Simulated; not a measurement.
**What do other settings change for glassy Na2MgSi3O8 (126 atoms)?**

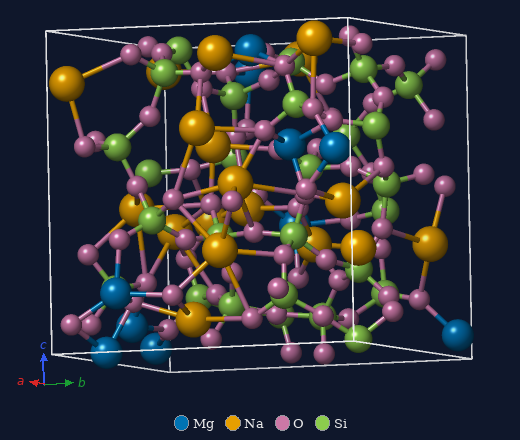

The cell (magnesium blue, sodium orange, oxygen pink, silicon green). Bonds to atoms that aren't drawn are left out. Some periodic images of atoms are drawn too.

Density of this cell: 2.60 g/cm³. The cell holds 126 atoms: 9 Mg, 18 Na, 72 O and 27 Si. Its edges and angles: a = 11.759 Å, b = 11.759 Å, c = 11.759 Å, α = 90.0°, β = 90.0°, γ = 90.0°. 126 atoms (9 Mg, 18 Na, 72 O, 27 Si) placed at random at 2.58 g/cm³, melted at 4500 K for 20 ps at fixed volume with the Morse and Coulomb pair potential with partial charges (Pedone, Malavasi, Menziani, Cormack and Segre, J. Phys. Chem. B 110, 11780 (2006)). Quenched from 4500 K to 300 K at 20 K/ps and fixed volume, held 20 ps at zero pressure.

Geometry: as in the input.

Reference run: Kohn-Sham DFT, PBE, PAW (set soft_2), plane waves, cutoff 420 eV, Γ point, fixed occupations.

* r.m.s. force component: 1.416 eV/Å
* pressure: 5.709 GPa
* gap (highest filled to lowest empty level): 2.219 eV
* SCF cycles: 10
* time: 31 s on 4 threads of Intel Xeon Platinum 8488C (Sapphire Rapids), shared host

Q: Estimate how much each variant changes the results, and its time and memory.
- cutoff 350 eV
- support functions low
- functional r2SCAN (500 eV)
- functional BLYP
- k-mesh 2×2×2
- spin polarised

Each row is set against the plane-wave reference (Kohn-Sham DFT, PBE, PAW (set soft_2), plane waves; r.m.s. force component 1.42 eV/Å). Energies are set beside the reference only for runs with its functional, potentials and electron count. The program adds a Pulay correction for the finite basis to its stress, so pressure follows the cutoff otherwise than in a code without one. Times are for 4 threads of Intel Xeon Platinum 8488C (Sapphire Rapids), shared host. The reference's time includes ELF and grids, which some other runs skip.

```
                       run  Δ force, r.m.s. (meV/Å)  share of r.m.s. force (%)  Δ energy (meV/atom)  Δ pressure (GPa)  Δ gap (eV)  cycles     time  host memory (GiB)
                 reference                        -                          -                    -                 -           -      10     31 s                2.5
             cutoff 350 eV                     6.84                      0.483                 51.3           -0.0734     -0.0062      10     22 s                2.0
     support functions low                    0.616                     0.0435                -4.35            0.0033      3.0e-4      13  3.3 min                4.7
functional r2SCAN (500 eV)                      136                       9.58                    -             -4.46       0.507      10     65 s                  5
           functional BLYP                     26.7                       1.89                    -              1.25      0.0867      10     30 s                2.5
              k-mesh 2×2×2                     1.81                      0.128               -0.398            0.0027      0.0049      10  3.8 min                6.4
          spin polarised §                    0.016                     0.0011                    0                 0           0      13     29 s                2.8
```

§ No starting moments were typed, so this run doesn't test for magnetism.

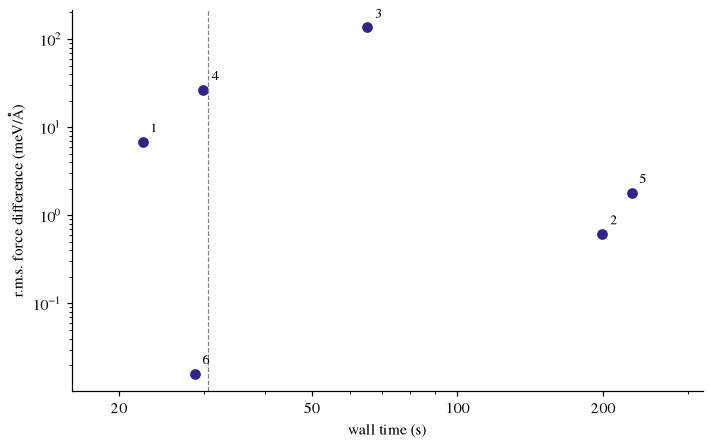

Force difference from the reference against wall time; the dashed line marks the reference's time. Points: 1 cutoff 350 eV; 2 support functions low; 3 functional r2SCAN (500 eV); 4 functional BLYP; 5 k-mesh 2×2×2; 6 spin polarised.

Among the changes of functional, dispersion, potentials or spin set against this reference that can be judged, functional r2SCAN (500 eV) moves the forces most, by 136 meV/Å r.m.s. (9.6 %). Left aside here: spin polarised (0.016 meV/Å). Among numerical settings the force difference runs from 0.62 meV/Å (support functions low) to 6.8 meV/Å (cutoff 350 eV). At 126 atoms the run with support functions low takes roughly 6.5 times the time of plane waves (whose run also made extra analyses, so the like-for-like ratio is larger), in 13 SCF cycles against 10. Differences between support functions and plane waves include what basis error the plane-wave run still has. 

[Logs are printed without paths, hosts, clocks, repeated set-up lines and the standing remarks that a program may print on its own settings, such as how far it seeks lower states.]

[Hosts, paths, dates, database ids (printed as entryN), source tags and the programs' standing remarks are cut or masked in the printed files.]
